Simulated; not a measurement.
# BNH (doublet): CAM-B3LYP, wB97M-V, B2PLYP, RPA-PBE over a scan of the angle B1–N2–H3, 6-31G

How well do these functionals follow the top wave-function level for BNH (doublet) over a scan of the angle B1–N2–H3?

Computed with an electronic-structure code, Gaussian basis. Level: 6-31G, all electrons in the functionals, frozen cores in the correlation of double hybrids and RPA.

To be run: CAM-B3LYP, wB97M-V, B2PLYP, RPA-PBE, at 67.4°; 84.1°; 108.4°; 120.1°; 141.7°; 155.8°; 180.0°.

15 further runs of the same task are left out: 2 for a known fault of the program, 1 for a mislabelled method, 8 that didn't finish, 4 set aside as unsound or not needed.

## (1) What is computed

The geometry derives from a PBE0/def2-TZVP stationary point (not a proven minimum). One angle is set to the value named; bond lengths are kept.

3 atoms, charge 0, spin multiplicity 2.

Atoms are counted from 1 here; the program's logs count them from 0.

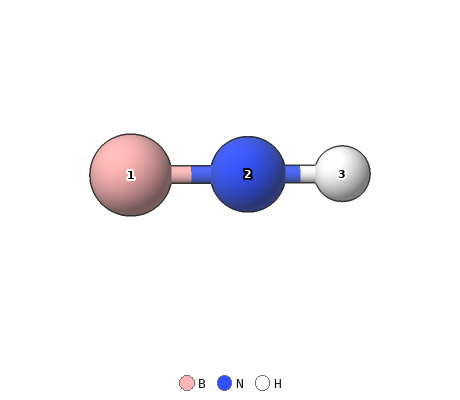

The structure; boron pink, nitrogen blue, hydrogen white; atoms are numbered from 1 in the order of the file.

No dispersion term is added; wB97M-V holds VV10 nonlocal correlation.

The geometry shown and the zero of energy belong to the point 180.0°. The yardstick, FCI, and other wave-function levels (R restricted, U unrestricted, valence and pair active spaces) come from earlier runs.

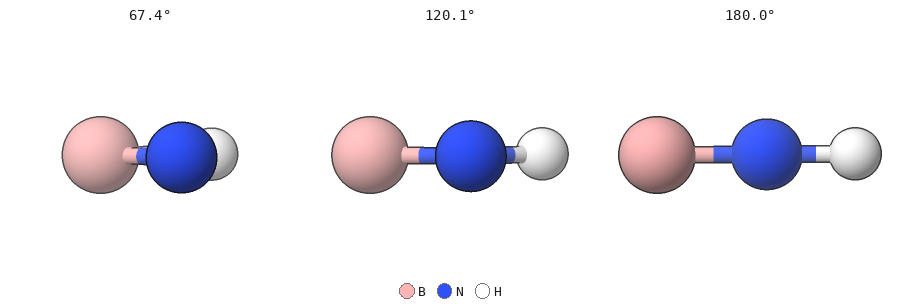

Three points of the scan; sticks are drawn by distance.

## (2) CAM-B3LYP, 67.4°

The input, in.yaml:

```yaml
crystal:
  periodic: [false, false, false]
  atoms:
    - {symbol: B, position_ang: [0.564418, 0.000000, 0.419411]}
    - {symbol: N, position_ang: [-0.461837, 0.000000, -0.265016]}
    - {symbol: H, position_ang: [0.363993, 0.000000, -0.815776]}
basis:
  gaussian: {orbitals: 6-31G}
magnetization: {spin_polarized: true, initial_magnetization: 1}
hamiltonian: {xc: {name: CAM-B3LYP}}
```

On the command line:

```sh
$ dft run in.yaml --threads 1 --pin off --events-out ev --progress --plain --max-ram 2393MiB
```

The log of the run (excerpt; [...] marks lines left out):

```text
Functional definition: CAM-B3LYP
  name "CAM-B3LYP"
  cite "Yanai, Tew & Handy, Chem. Phys. Lett. 393, 51 (2004) doi:10.1016/j.cplett.2004.06.011"
  cite "Iikura, Tsuneda, Yanai & Hirao, J. Chem. Phys. 115, 3540 (2001) doi:10.1063/1.1383587"
  cite "Becke, Phys. Rev. A 38, 3098 (1988) doi:10.1103/PhysRevA.38.3098"
  cite "Lee, Yang & Parr, Phys. Rev. B 37, 785 (1988) doi:10.1103/PhysRevB.37.785"
  cite "Vosko, Wilk & Nusair, Can. J. Phys. 58, 1200 (1980) doi:10.1139/p80-159"
[...]
  # Exact exchange under (alpha + beta erf(omega r))/r, Becke's under what is left of 1/r.
[...]
290 factors; integrals over basis functions are off by at most 2.1e-4 eV
103 factors; integrals over basis functions are off by at most 4.4e-6 eV
[...]
mean field -2175.74104128 eV, -79.9570084969 hartree, gradient 2.5e-5 eV, S^2 0.758486; 0 other end points of the search recorded, 0 dependent functions left out
reference -2175.74111140 eV, -79.9570110737 hartree; 7, 6 occupied and 13, 14 virtual orbitals, 290 factors
Total energy: -2175.74111140 eV, -79.9570110737 hartree
```

It took 0.54 s on 1 thread of Arm Neoverse V1, shared host.

From the report: ⟨S²⟩ of the determinant 0.758 (pure doublet: 0.75).

## (3) CAM-B3LYP, 84.1°

The input, in.yaml:

```yaml
crystal:
  periodic: [false, false, false]
  atoms:
    - {symbol: B, position_ang: [0.503772, 0.000000, 0.506291]}
    - {symbol: N, position_ang: [-0.412213, 0.000000, -0.319913]}
    - {symbol: H, position_ang: [0.324882, 0.000000, -0.984762]}
basis:
  gaussian: {orbitals: 6-31G}
magnetization: {spin_polarized: true, initial_magnetization: 1}
hamiltonian: {xc: {name: CAM-B3LYP}}
```

The command is unchanged.

The log of the run (excerpt; [...] marks lines left out):

```text
Functional definition: CAM-B3LYP
  name "CAM-B3LYP"
  cite "Yanai, Tew & Handy, Chem. Phys. Lett. 393, 51 (2004) doi:10.1016/j.cplett.2004.06.011"
  cite "Iikura, Tsuneda, Yanai & Hirao, J. Chem. Phys. 115, 3540 (2001) doi:10.1063/1.1383587"
  cite "Becke, Phys. Rev. A 38, 3098 (1988) doi:10.1103/PhysRevA.38.3098"
  cite "Lee, Yang & Parr, Phys. Rev. B 37, 785 (1988) doi:10.1103/PhysRevB.37.785"
[...]
290 factors; integrals over basis functions are off by at most 2.0e-4 eV
103 factors; integrals over basis functions are off by at most 6.8e-6 eV
[...]
mean field -2176.49607692 eV, -79.9847555447 hartree, gradient 5.5e-5 eV, S^2 0.758116; 0 other end points of the search recorded, 0 dependent functions left out
reference -2176.49614845 eV, -79.9847581735 hartree; 7, 6 occupied and 13, 14 virtual orbitals, 290 factors
Total energy: -2176.49614845 eV, -79.9847581735 hartree
```

Wall time 0.57 s (1 thread of Arm Neoverse V1, shared host).

From the report: ⟨S²⟩ of the determinant 0.758 (pure doublet: 0.75).

## (4) CAM-B3LYP, 108.4°

The input, in.yaml:

```yaml
crystal:
  periodic: [false, false, false]
  atoms:
    - {symbol: B, position_ang: [0.396850, 0.000000, 0.613089]}
    - {symbol: N, position_ang: [-0.324723, 0.000000, -0.387397]}
    - {symbol: H, position_ang: [0.255928, 0.000000, -1.192490]}
basis:
  gaussian: {orbitals: 6-31G}
magnetization: {spin_polarized: true, initial_magnetization: 1}
hamiltonian: {xc: {name: CAM-B3LYP}}
```

The command is unchanged.

The log of the run (excerpt; [...] marks lines left out):

```text
Functional definition: CAM-B3LYP
  name "CAM-B3LYP"
  cite "Yanai, Tew & Handy, Chem. Phys. Lett. 393, 51 (2004) doi:10.1016/j.cplett.2004.06.011"
  cite "Iikura, Tsuneda, Yanai & Hirao, J. Chem. Phys. 115, 3540 (2001) doi:10.1063/1.1383587"
  cite "Becke, Phys. Rev. A 38, 3098 (1988) doi:10.1103/PhysRevA.38.3098"
  cite "Lee, Yang & Parr, Phys. Rev. B 37, 785 (1988) doi:10.1103/PhysRevB.37.785"
[...]
290 factors; integrals over basis functions are off by at most 2.3e-4 eV
103 factors; integrals over basis functions are off by at most 9.0e-6 eV
[...]
mean field -2177.28186851 eV, -80.0136328532 hartree, gradient 7.8e-5 eV, S^2 0.760146; 0 other end points of the search recorded, 0 dependent functions left out
reference -2177.28194253 eV, -80.0136355734 hartree; 7, 6 occupied and 13, 14 virtual orbitals, 290 factors
Total energy: -2177.28194253 eV, -80.0136355734 hartree
```

Wall time 0.58 s (1 thread of Arm Neoverse V1, shared host).

From the report: ⟨S²⟩ of the determinant 0.760 (pure doublet: 0.75).

## (5) CAM-B3LYP, 120.1°

The input, in.yaml:

```yaml
crystal:
  periodic: [false, false, false]
  atoms:
    - {symbol: B, position_ang: [0.338700, 0.000000, 0.654965]}
    - {symbol: N, position_ang: [-0.277142, 0.000000, -0.413857]}
    - {symbol: H, position_ang: [0.218427, 0.000000, -1.273940]}
basis:
  gaussian: {orbitals: 6-31G}
magnetization: {spin_polarized: true, initial_magnetization: 1}
hamiltonian: {xc: {name: CAM-B3LYP}}
```

The command is unchanged.

The log of the run (excerpt; [...] marks lines left out):

```text
Functional definition: CAM-B3LYP
  name "CAM-B3LYP"
  cite "Yanai, Tew & Handy, Chem. Phys. Lett. 393, 51 (2004) doi:10.1016/j.cplett.2004.06.011"
  cite "Iikura, Tsuneda, Yanai & Hirao, J. Chem. Phys. 115, 3540 (2001) doi:10.1063/1.1383587"
  cite "Becke, Phys. Rev. A 38, 3098 (1988) doi:10.1103/PhysRevA.38.3098"
  cite "Lee, Yang & Parr, Phys. Rev. B 37, 785 (1988) doi:10.1103/PhysRevB.37.785"
[...]
290 factors; integrals over basis functions are off by at most 2.5e-4 eV
103 factors; integrals over basis functions are off by at most 9.0e-6 eV
[...]
mean field -2177.58465444 eV, -80.0247600306 hartree, gradient 6.9e-5 eV, S^2 0.761820; 0 other end points of the search recorded, 0 dependent functions left out
reference -2177.58472928 eV, -80.0247627810 hartree; 7, 6 occupied and 13, 14 virtual orbitals, 290 factors
Total energy: -2177.58472928 eV, -80.0247627810 hartree
```

It took 0.57 s on 1 thread of Arm Neoverse V1, shared host.

From the report: ⟨S²⟩ of the determinant 0.762 (pure doublet: 0.75).

## (6) CAM-B3LYP, 141.7°

The input, in.yaml:

```yaml
crystal:
  periodic: [false, false, false]
  atoms:
    - {symbol: B, position_ang: [0.222552, 0.000000, 0.714078]}
    - {symbol: N, position_ang: [-0.182104, 0.000000, -0.451209]}
    - {symbol: H, position_ang: [0.143524, 0.000000, -1.388918]}
basis:
  gaussian: {orbitals: 6-31G}
magnetization: {spin_polarized: true, initial_magnetization: 1}
hamiltonian: {xc: {name: CAM-B3LYP}}
```

Same command.

The log of the run (excerpt; [...] marks lines left out):

```text
Functional definition: CAM-B3LYP
  name "CAM-B3LYP"
  cite "Yanai, Tew & Handy, Chem. Phys. Lett. 393, 51 (2004) doi:10.1016/j.cplett.2004.06.011"
  cite "Iikura, Tsuneda, Yanai & Hirao, J. Chem. Phys. 115, 3540 (2001) doi:10.1063/1.1383587"
  cite "Becke, Phys. Rev. A 38, 3098 (1988) doi:10.1103/PhysRevA.38.3098"
  cite "Lee, Yang & Parr, Phys. Rev. B 37, 785 (1988) doi:10.1103/PhysRevB.37.785"
[...]
290 factors; integrals over basis functions are off by at most 2.8e-4 eV
103 factors; integrals over basis functions are off by at most 9.5e-6 eV
[...]
mean field -2177.98750968 eV, -80.0395646879 hartree, gradient 4.5e-5 eV, S^2 0.764177; 0 other end points of the search recorded, 0 dependent functions left out
reference -2177.98758446 eV, -80.0395674359 hartree; 7, 6 occupied and 13, 14 virtual orbitals, 290 factors
Total energy: -2177.98758446 eV, -80.0395674359 hartree
```

Wall time 0.57 s (1 thread of Arm Neoverse V1, shared host).

From the report: ⟨S²⟩ of the determinant 0.764 (pure doublet: 0.75).

## (7) CAM-B3LYP, 155.8°

The input, in.yaml:

```yaml
crystal:
  periodic: [false, false, false]
  atoms:
    - {symbol: B, position_ang: [0.142210, 0.000000, 0.739114]}
    - {symbol: N, position_ang: [-0.116364, 0.000000, -0.467029]}
    - {symbol: H, position_ang: [0.091711, 0.000000, -1.437614]}
basis:
  gaussian: {orbitals: 6-31G}
magnetization: {spin_polarized: true, initial_magnetization: 1}
hamiltonian: {xc: {name: CAM-B3LYP}}
```

Launched as before.

The log of the run (excerpt; [...] marks lines left out):

```text
Functional definition: CAM-B3LYP
  name "CAM-B3LYP"
  cite "Yanai, Tew & Handy, Chem. Phys. Lett. 393, 51 (2004) doi:10.1016/j.cplett.2004.06.011"
  cite "Iikura, Tsuneda, Yanai & Hirao, J. Chem. Phys. 115, 3540 (2001) doi:10.1063/1.1383587"
  cite "Becke, Phys. Rev. A 38, 3098 (1988) doi:10.1103/PhysRevA.38.3098"
  cite "Lee, Yang & Parr, Phys. Rev. B 37, 785 (1988) doi:10.1103/PhysRevB.37.785"
[...]
290 factors; integrals over basis functions are off by at most 2.5e-4 eV
103 factors; integrals over basis functions are off by at most 1.1e-5 eV
[...]
mean field -2178.14627017 eV, -80.0453990282 hartree, gradient 2.5e-5 eV, S^2 0.764727; 0 other end points of the search recorded, 0 dependent functions left out
reference -2178.14634415 eV, -80.0454017470 hartree; 7, 6 occupied and 13, 14 virtual orbitals, 290 factors
Total energy: -2178.14634415 eV, -80.0454017470 hartree
```

It took 0.57 s on 1 thread of Arm Neoverse V1, shared host.

From the report: ⟨S²⟩ of the determinant 0.765 (pure doublet: 0.75).

## (8) CAM-B3LYP, 180.0°

The input, in.yaml:

```yaml
crystal:
  periodic: [false, false, false]
  atoms:
    - {symbol: B, position_ang: [0.000000, 0.000000, 1.153245]}
    - {symbol: N, position_ang: [0.000000, 0.000000, -0.080303]}
    - {symbol: H, position_ang: [0.000000, 0.000000, -1.072942]}
basis:
  gaussian: {orbitals: 6-31G}
magnetization: {spin_polarized: true, initial_magnetization: 1}
hamiltonian: {xc: {name: CAM-B3LYP}}
```

Same command.

The log of the run (excerpt; [...] marks lines left out):

```text
Functional definition: CAM-B3LYP
  name "CAM-B3LYP"
  cite "Yanai, Tew & Handy, Chem. Phys. Lett. 393, 51 (2004) doi:10.1016/j.cplett.2004.06.011"
  cite "Iikura, Tsuneda, Yanai & Hirao, J. Chem. Phys. 115, 3540 (2001) doi:10.1063/1.1383587"
  cite "Becke, Phys. Rev. A 38, 3098 (1988) doi:10.1103/PhysRevA.38.3098"
  cite "Lee, Yang & Parr, Phys. Rev. B 37, 785 (1988) doi:10.1103/PhysRevB.37.785"
[...]
290 factors; integrals over basis functions are off by at most 1.8e-4 eV
103 factors; integrals over basis functions are off by at most 1.2e-5 eV
[...]
mean field -2178.24896580 eV, -80.0491730228 hartree, gradient 1.9e-5 eV, S^2 0.764807; 0 other end points of the search recorded, 0 dependent functions left out
reference -2178.24903834 eV, -80.0491756889 hartree; 7, 6 occupied and 13, 14 virtual orbitals, 290 factors
Total energy: -2178.24903834 eV, -80.0491756889 hartree
```

It took 0.57 s on 1 thread of Arm Neoverse V1, shared host.

From the report: ⟨S²⟩ of the determinant 0.765 (pure doublet: 0.75).

## (9) wB97M-V, 67.4°

The input, in.yaml:

```yaml
crystal:
  periodic: [false, false, false]
  atoms:
    - {symbol: B, position_ang: [0.564418, 0.000000, 0.419411]}
    - {symbol: N, position_ang: [-0.461837, 0.000000, -0.265016]}
    - {symbol: H, position_ang: [0.363993, 0.000000, -0.815776]}
basis:
  gaussian: {orbitals: 6-31G}
magnetization: {spin_polarized: true, initial_magnetization: 1}
hamiltonian: {xc: {name: wB97M-V}}
output: {orbitals: {seedname: orbitals}}
```

Same command.

The log of the run (excerpt; [...] marks lines left out):

```text
Functional definition: wB97M-V
  name "wB97M-V"
  cite "Mardirossian & Head-Gordon, J. Chem. Phys. 144, 214110 (2016) doi:10.1063/1.4952647"
  cite "Becke, J. Chem. Phys. 107, 8554 (1997) doi:10.1063/1.475007"
  cite "Vydrov & Van Voorhis, J. Chem. Phys. 133, 244103 (2010) doi:10.1063/1.3521275"
  # Of w^i u^j: cxij and so on, Table III.
[...]
  gx(w, u) = 1 - cx + cx01*u + cx10*w
[...]
290 factors; integrals over basis functions are off by at most 2.1e-4 eV
91 factors; integrals over basis functions are off by at most 4.1e-6 eV
[...]
mean field -2176.10270079 eV, -79.9702992388 hartree, gradient 8.1e-5 eV, S^2 0.757198; 0 other end points of the search recorded, 0 dependent functions left out
reference -2176.10272037 eV, -79.9702999583 hartree; 7, 6 occupied and 13, 14 virtual orbitals, 290 factors
Total energy: -2176.10272037 eV, -79.9702999583 hartree
```

Wall time 1.7 s (1 thread of Arm Neoverse V1, shared host).

From the report: ⟨S²⟩ of the determinant 0.757 (pure doublet: 0.75).

## (10) wB97M-V, 84.1°

The input, in.yaml:

```yaml
crystal:
  periodic: [false, false, false]
  atoms:
    - {symbol: B, position_ang: [0.503772, 0.000000, 0.506291]}
    - {symbol: N, position_ang: [-0.412213, 0.000000, -0.319913]}
    - {symbol: H, position_ang: [0.324882, 0.000000, -0.984762]}
basis:
  gaussian: {orbitals: 6-31G}
magnetization: {spin_polarized: true, initial_magnetization: 1}
hamiltonian: {xc: {name: wB97M-V}}
output: {orbitals: {seedname: orbitals}}
```

The command is unchanged.

The log of the run (excerpt; [...] marks lines left out):

```text
Functional definition: wB97M-V
  name "wB97M-V"
  cite "Mardirossian & Head-Gordon, J. Chem. Phys. 144, 214110 (2016) doi:10.1063/1.4952647"
  cite "Becke, J. Chem. Phys. 107, 8554 (1997) doi:10.1063/1.475007"
  cite "Vydrov & Van Voorhis, J. Chem. Phys. 133, 244103 (2010) doi:10.1063/1.3521275"
  # Of w^i u^j: cxij and so on, Table III.
[...]
  gx(w, u) = 1 - cx + cx01*u + cx10*w
[...]
290 factors; integrals over basis functions are off by at most 2.0e-4 eV
91 factors; integrals over basis functions are off by at most 3.9e-6 eV
[...]
mean field -2176.83607252 eV, -79.9972501528 hartree, gradient 2.2e-5 eV, S^2 0.757176; 0 other end points of the search recorded, 0 dependent functions left out
reference -2176.83609259 eV, -79.9972508901 hartree; 7, 6 occupied and 13, 14 virtual orbitals, 290 factors
Total energy: -2176.83609259 eV, -79.9972508901 hartree
```

It took 1.9 s on 1 thread of Arm Neoverse V1, shared host.

From the report: ⟨S²⟩ of the determinant 0.757 (pure doublet: 0.75).

(Continued in part 2 of 3.)
